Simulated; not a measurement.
**Single-point calculation of AlSiH$_{3}$F$_{2}$**

System: AlSiH$_{3}$F$_{2}$.
Method: RKS wB97X-V/def2-TZVPP.

The geometry comes from this level: PBE0-D4/def2-TZVP.

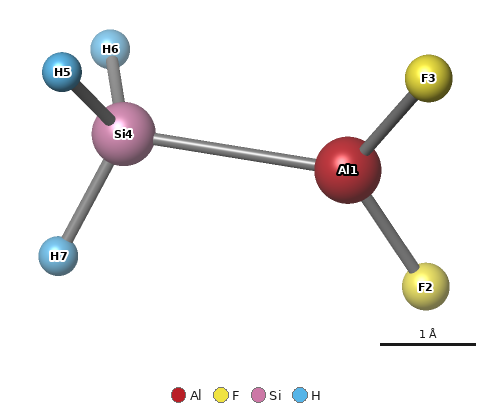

Fig. 1: The input geometry (ball-and-stick view, seen at a tilt; atoms are numbered from 1 in the order of the input). Sticks mark near contacts.

## Input file
```yaml
crystal:
  periodic: [false, false, false]
  atoms:
    - {symbol: Al, position_ang: [-0.884966, -0.507460, -0.828749]}
    - {symbol: F, position_ang: [-0.210575, -1.286988, -2.108876]}
    - {symbol: F, position_ang: [-2.138512, 0.506364, -1.147950]}
    - {symbol: Si, position_ang: [-0.081271, -0.861940, 1.437508]}
    - {symbol: H, position_ang: [-0.334953, 0.339660, 2.274788]}
    - {symbol: H, position_ang: [-0.797718, -2.020121, 2.038233]}
    - {symbol: H, position_ang: [1.375601, -1.157070, 1.431809]}
basis:
  gaussian: {orbitals: def2-TZVPP}
hamiltonian: {xc: {name: wB97X-V}}
```

Launch command:
```bash
dft run in.yaml --threads 8 --pin off --events-out ev --progress --plain --max-ram 19148MiB
```

## Log
```
Functional definition: wB97X-V
  name "wB97X-V"
  cite "Mardirossian & Head-Gordon, Phys. Chem. Chem. Phys. 16, 9904 (2014) doi:10.1039/C3CP54374A"
  cite "Becke, J. Chem. Phys. 107, 8554 (1997) doi:10.1063/1.475007"
  cite "Vydrov & Van Voorhis, J. Chem. Phys. 133, 244103 (2010) doi:10.1063/1.3521275"
  parameter omega = 0.3/bohr
  parameter cx = 0.167
  parameter cx1 = 0.603
  parameter cx2 = 1.194
  parameter css0 = 0.556
  parameter css1 = -0.257
  parameter cos0 = 1.219
  parameter cos1 = -1.850
  parameter b = 6.0
  parameter c = 0.01
  exchange = spin_sum(e_x_unif_sr(omega)*poly(b97_u_x, 1 - cx, cx1, cx2)) + cx*exact_x_sr(omega) + exact_x_lr(omega)
  correlation = spin_sum(e_c_pw_same_spin*poly(b97_u_same, css0, css1))
      + integral(e_c_pw_opposite_spin*poly(b97_u_opposite, cos0, cos1)) + vv10(b, c)
1068 factors; their error is unknown
232 factors; integrals over basis functions are off by at most 1.1e-5 eV
mean field evaluation 1: about -19955.7789 eV, gradient 5.1e1 eV
mean field evaluation 2: about -19954.6089 eV, gradient 6.5e1 eV
mean field evaluation 4: about -19959.9758 eV, gradient 4.3e-1 eV
mean field evaluation 8: about -19960.0058 eV, gradient 1.3e-1 eV
mean field evaluation 16: about -19960.0058 eV, gradient 3.6e-5 eV
mean field -19960.00583570 eV, -733.5166850842 hartree, gradient 3.6e-5 eV, S^2 0.000000; 0 other end points of the search recorded, 0 dependent functions left out
reference -19960.00583344 eV, -733.5166850010 hartree; 24, 24 occupied and 164, 164 virtual orbitals, 1068 factors
Total energy: -19960.00583344 eV, -733.5166850010 hartree
```

## Results in brief

```csv
quantity,value
outcome,converged
total energy,−19960.0058 eV
SCF solution under orbital rotations,stable
hardware,"8 threads of Intel Xeon @ 2.50GHz, 54 GiB of memory available, shared host"
wall time,2.5 s (CPU time 15 s)
peak memory,0.54 GiB
```
